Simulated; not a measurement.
# LaCuSeO: single-point calculation

System: LaCuSeO (P4/nmm, 8 atoms in the cell).
Method: DFT, PBE, plane waves, PAW, no spin polarisation.

The structure derives from an entry of the Crystallography Open Database. The geometry comes from this level: r2SCAN. Figures and captions count atoms from 1; the log counts them from 0 in places.

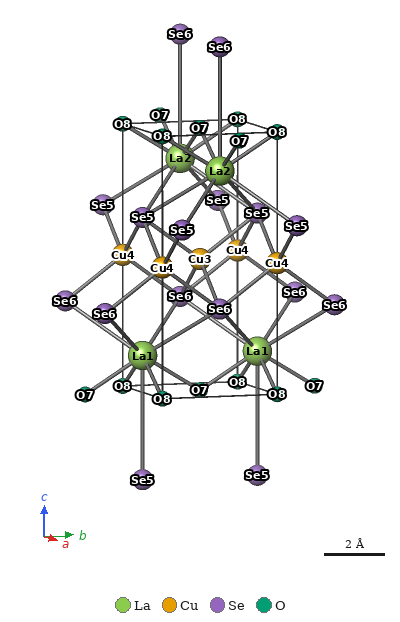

*The input geometry (ball-and-stick view of the cell of the calculation, seen slightly off an axis; bonded neighbours outside the cell are drawn too; atoms are numbered from 1 in the order of the input).*

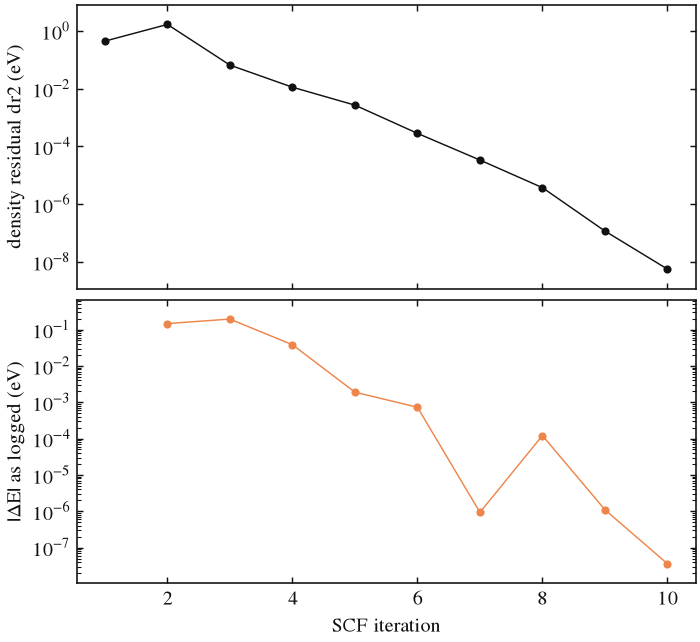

*Convergence of the self-consistent field: density residual dr2 and size of the energy change against the SCF iteration.*

The residual comes down, with one marked jump up, by a factor of about 4, at step 2.

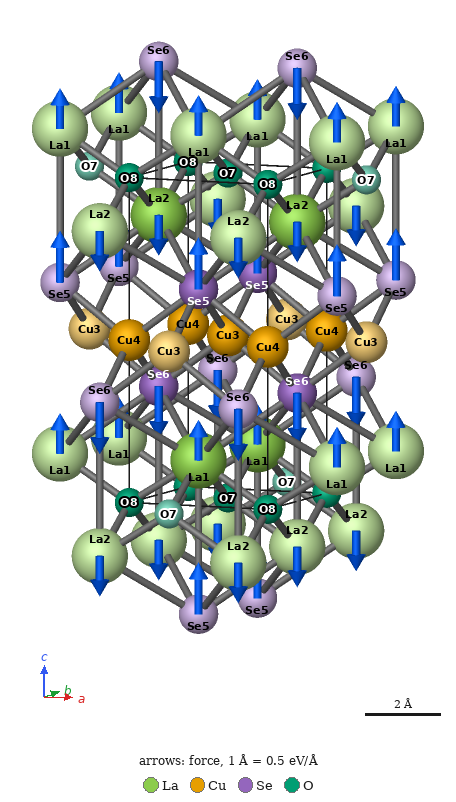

*Forces on the atoms as blue arrows (ball-and-stick view of the cell of the calculation, seen slightly off an axis; neighbours outside the cell are drawn fainter; atoms are numbered from 1 in the order of the input).*

The largest act on Se5, Se6 (0.71 eV/Å); La1, La2 (0.55 eV/Å). 

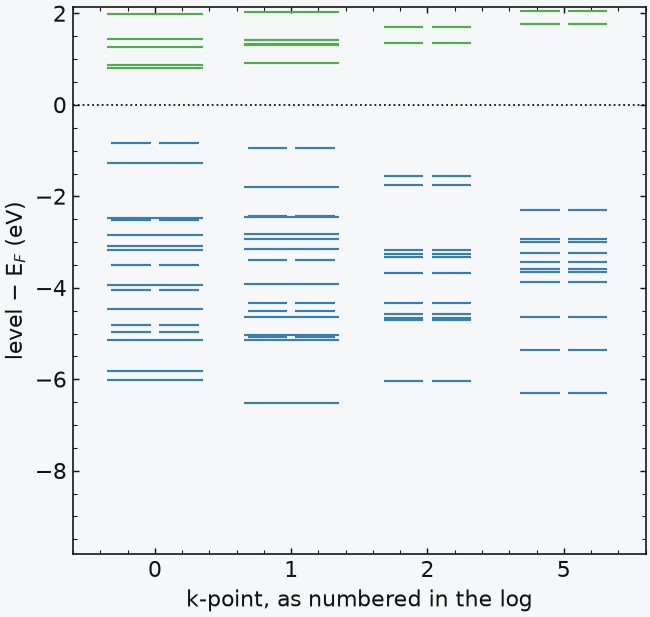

*Kohn–Sham levels near the Fermi level (dotted) at the few k-points that the log prints; levels within 0.02 eV of each other stand side by side.*

Among these points the highest filled and lowest empty levels are 1.64 eV apart, which is the gap on the mesh.

The input and output of the run follow.

### Input file
```yaml
crystal:
  lattice:
    - [4.0570848146, 0.0, 0.0]
    - [0.0, 4.0570848146, 0.0]
    - [0.0, 0.0, 8.8167512296]
  atoms:
    - { symbol: La, position: [0.5, 0.0, 0.1403323582] }
    - { symbol: La, position: [0.0, 0.5, 0.8596676418] }
    - { symbol: Cu, position: [0.5, 0.5, 0.5] }
    - { symbol: Cu, position: [0.0, 0.0, 0.5] }
    - { symbol: Se, position: [0.5, 0.0, 0.6669120303] }
    - { symbol: Se, position: [0.0, 0.5, 0.3330879697] }
    - { symbol: O, position: [0.5, 0.5, 0.0] }
    - { symbol: O, position: [0.0, 0.0, 0.0] }
kpoints:
  mp_grid: { grid: [2, 2, 2] }
  band_path:
    path:
      - [0.0, 0.0, 0.0]
      - [0.0, 0.5, 0.0]
      - [0.5, 0.5, 0.0]
      - [0.0, 0.0, 0.5]
      - [0.0, 0.5, 0.5]
      - [0.5, 0.5, 0.5]
    npoints: 1
hamiltonian:
  xc: pbe
scf:
  occupations: { method: fermi_dirac, width: 0.02 }
  n_extra_bands: 6
output:
  forces: true
  stress: true
  eigenvalues: true
basis:
  ecutwfc: 260
```

Launch command:
```bash
dft run input.yaml --threads 2 --pin off --max-ram 3686MiB --backend cpu --events-out ev --progress --plain --runs-dir out
```

### Output
```
Warning: basis.ecutwfc = 260 eV is below the records' recommended 420 eV, and the density's cutoff is lower with it unless basis.ecutrho_ratio is high enough to keep the records' density cutoff: compare with a run at a higher cutoff
scf.n_extra_bands = 6 over 52 filled bands (N_el = 104.0): the run solves 58 bands
Engine: dft, aarch64-unknown-linux-gnu
Pseudopotentials: kind: paw
Pseudopotential: La, paw, valence charge 11, recommended cutoff 420 eV (normal), La.paw
Pseudopotential: Cu, paw, valence charge 19, recommended cutoff 420 eV (normal), Cu.paw
Pseudopotential: Se, paw, valence charge 16, recommended cutoff 420 eV (normal), Se.paw
Pseudopotential: O, paw, valence charge 6, recommended cutoff 420 eV (normal), O.paw
Functional definition: PBE
  parameter kappa = 0.804
  parameter beta = 0.06672455060314922
  exchange = pbe_x(kappa = kappa, mu = beta*pi^2/3)
  correlation = pbe_c(beta = beta)
Crystal: 8 atoms, lattice volume = 145.123 Å³
Basis set: ecut = 260 eV, 1407 PW (Γ), exchange–correlation on 48×48×96 points (8 copies of the dense FFT grid, shifted against one another)
Bands: 58, of which v1, the nominal top of the filled ones, is band 52 counted from 1 (51 counted from 0)
Symmetry: 16 space group operations
Space group: P4/nmm (ITA 129), of the structure as read, at distance tolerance 5.3e-5 Å
k-points: 6 of 8
Non-local potential: La, projectors of the file, l = 0: 3, l = 1: 2, l = 2: 2, l = 3: 3
Non-local potential: Cu, projectors of the file, l = 0: 3, l = 1: 2, l = 2: 3, l = 3: 1
Non-local potential: Se, projectors of the file, l = 0: 2, l = 1: 2, l = 2: 3, l = 3: 1
Non-local potential: O, projectors of the file, l = 0: 2, l = 1: 2, l = 2: 1
PAW form: soft (Blöchl's): semilocal exchange-correlation on the pseudo side does not see the compensation charge
PAW one-centre angular grid: La, 590 points (default); XC on 64 Gauss nodes
PAW one-centre angular grid: Cu, 590 points (default); XC on 64 Gauss nodes
PAW one-centre angular grid: Se, 590 points (default); XC on 64 Gauss nodes
PAW one-centre angular grid: O, 110 points (default); XC on 64 Gauss nodes
Initial density: superposition of atomic densities (neutral atoms: chi_scale 0, normalization atom), corrected by the library's trained network
Initial wavefunctions: pseudopotential atomic-orbital guess
Functional: x = pbe(κ = 0.804, μ = 0.2195149727645171), c = pbe(β = 0.06672455060314922)
SCF iter   1: F=—  HF=-37827.544688 eV  |F-HF|=—  |Δ(HF+E_count)|=         —  Δρ=2.80e-2  dr2=4.44e-1  ethr=1.77e-3  ⟨swp⟩=7.8  Hψ=1299  notcnv=0
preconditioner: auto → Resta (q_TF=auto, 2.581 Å⁻¹)  ε∞=8.0  [insulator: Δε(μ)=1.491 eV  Ē_g=9.307 eV  σ=0.020 eV  W_gap=1.00  n_scr=38 (ndim 8)  ℏωp=24.7 eV  f_vac=0.002  D(μ)=0.00/eV (n_scr^D=0)  ε∞_Penn≈8.0]
SCF iter   2: F=—  HF=-37827.398458 eV  |F-HF|=—  |Δ(HF+E_count)|=   1.46e-1  Δρ=4.24e-2  dr2=1.68e0  ethr=4.27e-4  ⟨swp⟩=3.0  Hψ=822  notcnv=0  defer=8
SCF iter   3: F=—  HF=-37827.203978 eV  |F-HF|=—  |Δ(HF+E_count)|=   1.94e-1  Δρ=8.49e-3  dr2=6.53e-2  ethr=4.27e-4  ⟨swp⟩=2.8  Hψ=771  notcnv=0  defer=11
SCF iter   4: F=—  HF=-37827.165830 eV  |F-HF|=—  |Δ(HF+E_count)|=   3.81e-2  Δρ=3.10e-3  dr2=1.12e-2  ethr=6.28e-5  ⟨swp⟩=2.8  Hψ=535  notcnv=0  defer=12
SCF iter   5: F=—  HF=-37827.163941 eV  |F-HF|=—  |Δ(HF+E_count)|=   1.89e-3  Δρ=1.75e-3  dr2=2.68e-3  ethr=1.07e-5  ⟨swp⟩=2.2  Hψ=553  notcnv=0  defer=12
SCF iter   6: F=—  HF=-37827.164668 eV  |F-HF|=—  |Δ(HF+E_count)|=   7.26e-4  Δρ=5.36e-4  dr2=2.82e-4  ethr=2.58e-6  ⟨swp⟩=2.0  Hψ=485  notcnv=0  defer=12
SCF iter   7: F=—  HF=-37827.164667 eV  |F-HF|=—  |Δ(HF+E_count)|=   9.31e-7  Δρ=1.48e-4  dr2=3.35e-5  ethr=2.71e-7  ⟨swp⟩=2.0  Hψ=608  notcnv=0  defer=12
SCF iter   8: F=—  HF=-37827.164787 eV  |F-HF|=—  |Δ(HF+E_count)|=   1.21e-4  Δρ=4.17e-5  dr2=3.70e-6  ethr=3.22e-8  ⟨swp⟩=2.0  Hψ=452  notcnv=0  defer=12
SCF iter   9: F=—  HF=-37827.164788 eV  |F-HF|=—  |Δ(HF+E_count)|=   1.10e-6  Δρ=6.44e-6  dr2=1.16e-7  ethr=3.56e-9  ⟨swp⟩=2.0  Hψ=508  notcnv=0  defer=12
SCF iter  10: F=-37827.164788 eV  HF=-37827.164788 eV  |F-HF|=3.64e-10  |Δ(HF+E_count)|=   3.59e-8  Δρ=1.82e-6  dr2=5.57e-9  ethr=9.62e-11  ⟨swp⟩=9.3  Hψ=1363  notcnv=0
SCF 1 converged in 10 iterations: F = -37827.164788 eV  dr2 = 5.57e-9
  greatest PAW one-centre occupation: 1.002 electrons in one spin orbital (limit 2), on the Cu atom at site 2 (counted from 0), in its partial waves of l = 1
NSCF: frozen V_eff on 6 k-points
SCF converged after 10 iterations
Free energy (F): -37827.164788 eV
Harris-Foulkes:  -37827.164788 eV  (|F-HF|=3.64e-10)
Internal energy: -37827.164788 eV  (E = F + TS)
E sigma→0 (E₀):  -37827.164788 eV
Fermi energy:    12.760679 eV
--- Per-component energies (eV) ---
  E_band       = -1571.249014
  E_kinetic    = 1595.637465
  E_local      = -19488.157646  (includes V_loc(G=0)·N_el)
  E_nonlocal   = -35.435016
  E_hartree    = 9060.534357
  E_xc         = -817.829577
  E_vxc        = -916.247987  (∫ρ·V_xc dr)
  E_paw        = -18386.141841  (= ΣΔE_a)
  E_vpaw       = -848.103497  (= ΣTr[D̂ρ^β])
  E_aug_tail   = -0.017393  (compensation charges beyond the density's cutoff)
  E_ewald      = -9755.755137
  E_smearing   = -0.000000  (= −TS)
  E_closure    = 0.000000  (closes the sum)
  Σ components = -37827.164788   (vs F -37827.164788, Δ=0.00e0)
--- Forces (eV/Å), atoms counted from 1 ---
  atom   1  La     0.00000000     0.00000000     0.54959691
  atom   2  La     0.00000000     0.00000000    -0.54959691
  atom   3  Cu    -0.00000000     0.00000000     0.00000000
  atom   4  Cu    -0.00000000     0.00000000    -0.00000000
  atom   5  Se    -0.00000000     0.00000000     0.70570469
  atom   6  Se    -0.00000000    -0.00000000    -0.70570469
  atom   7  O     -0.00000000     0.00000000     0.00000000
  atom   8  O      0.00000000     0.00000000     0.00000000
  max |Σ_I F_I| component: 1.11e-16 eV/Å
--- Stress (GPa, compression-positive) ---
        3.340831       0.000000       0.000000
        0.000000       3.340831       0.000000
        0.000000       0.000000       1.576528
  P = ⅓ Tr σ = 2.7527 GPa (27.527 kbar)
--- Band table (eV; the first three rows and the last of 6) ---
  k-point 0: bands = ["-100.4784", "-100.4601", "-57.8493", "-57.8482", "-57.8371", "-57.8371", "-57.8343", "-57.8343", "-36.0545", "-36.0517", "-36.0517", "-36.0504", "-36.0401", "-36.0401", "-36.0210", "-36.0178", "-36.0159", "-36.0139", "-20.0771", "-19.8726", "-7.2870", "-6.0053", "-3.8978", "-3.8978", "-3.6413", "-3.4344", "-3.4344", "-2.5861", "-1.2435", "-0.8685", "6.7480", "6.9451", "7.6284", "7.7844", "7.7844", "7.9486", "7.9486", "8.3008", "8.7119", "8.7119", "8.8255", "9.2550", "9.2550", "9.5793", "9.6861", "9.9170", "10.2479", "10.2479", "10.2943", "11.4991", "11.9367", "11.9367", "13.5721", "13.6256", "14.0206", "14.2089", "14.7450", "14.9748"]
  k-point 1: bands = ["-100.4626", "-100.4501", "-57.8500", "-57.8434", "-57.8257", "-57.8257", "-57.8251", "-57.8251", "-36.0522", "-36.0520", "-36.0463", "-36.0463", "-36.0395", "-36.0395", "-36.0176", "-36.0139", "-36.0075", "-36.0068", "-20.0766", "-19.8699", "-7.2799", "-6.0051", "-3.8921", "-3.8921", "-3.6880", "-3.4297", "-3.4297", "-2.4473", "-1.4408", "-0.7581", "6.2474", "7.6259", "7.6904", "7.6904", "7.7396", "8.1255", "8.2530", "8.2530", "8.4379", "8.4379", "8.8461", "9.3717", "9.3717", "9.6000", "9.8363", "9.9419", "10.3154", "10.3386", "10.3386", "10.9738", "11.8271", "11.8271", "13.6705", "14.0730", "14.0984", "14.1831", "14.7846", "15.0703"]
  k-point 2: bands = ["-100.4548", "-100.4548", "-57.8454", "-57.8454", "-57.8234", "-57.8234", "-57.8205", "-57.8205", "-36.0504", "-36.0504", "-36.0441", "-36.0441", "-36.0406", "-36.0406", "-36.0136", "-36.0136", "-36.0040", "-36.0040", "-19.9255", "-19.9255", "-7.2893", "-7.2893", "-3.6650", "-3.6650", "-3.6083", "-3.6083", "-2.6367", "-2.6367", "-0.8687", "-0.8687", "6.7340", "6.7340", "8.0643", "8.0643", "8.0981", "8.0981", "8.1889", "8.1889", "8.4384", "8.4384", "9.0814", "9.0814", "9.4439", "9.4439", "9.5066", "9.5066", "9.5875", "9.5875", "11.0022", "11.0022", "11.2125", "11.2125", "14.1103", "14.1103", "14.4652", "14.4652", "14.9482", "14.9482"]
  k-point 5: bands = ["-100.4660", "-100.4660", "-57.8443", "-57.8443", "-57.8375", "-57.8375", "-57.8298", "-57.8298", "-36.0495", "-36.0495", "-36.0480", "-36.0480", "-36.0427", "-36.0427", "-36.0159", "-36.0159", "-36.0115", "-36.0115", "-19.8780", "-19.8780", "-7.6232", "-7.6232", "-3.8702", "-3.8702", "-3.8252", "-3.8252", "-1.8702", "-1.8702", "-0.8638", "-0.8638", "6.4685", "6.4685", "7.3925", "7.3925", "8.1180", "8.1180", "8.8927", "8.8927", "9.0983", "9.0983", "9.1628", "9.1628", "9.3344", "9.3344", "9.5233", "9.5233", "9.7597", "9.7597", "9.8349", "9.8349", "10.4606", "10.4606", "14.5205", "14.5205", "14.8106", "14.8106", "14.9687", "14.9687"]
```

### Key numbers

- outcome: converged
- space group (tolerance 0.01 Å): P4/nmm (129)
- electrons treated: 104
- free energy: −37827.1648 eV
- Fermi energy: 12.761 eV
- gap on the k-point mesh: 1.64 eV
- pressure: 2.75 GPa
- largest force (length of the vector): 0.706 eV/Å
- hardware: 2 threads of Arm Neoverse V2, 24 GiB of memory available, shared host
- wall time: 1.9 s (CPU time 3.5 s)
- peak memory: 0.38 GiB

### Notes

The program warns: the cutoff is below the recommended one. The k-point mesh is coarse for a cell of this size, so the results may not be converged.
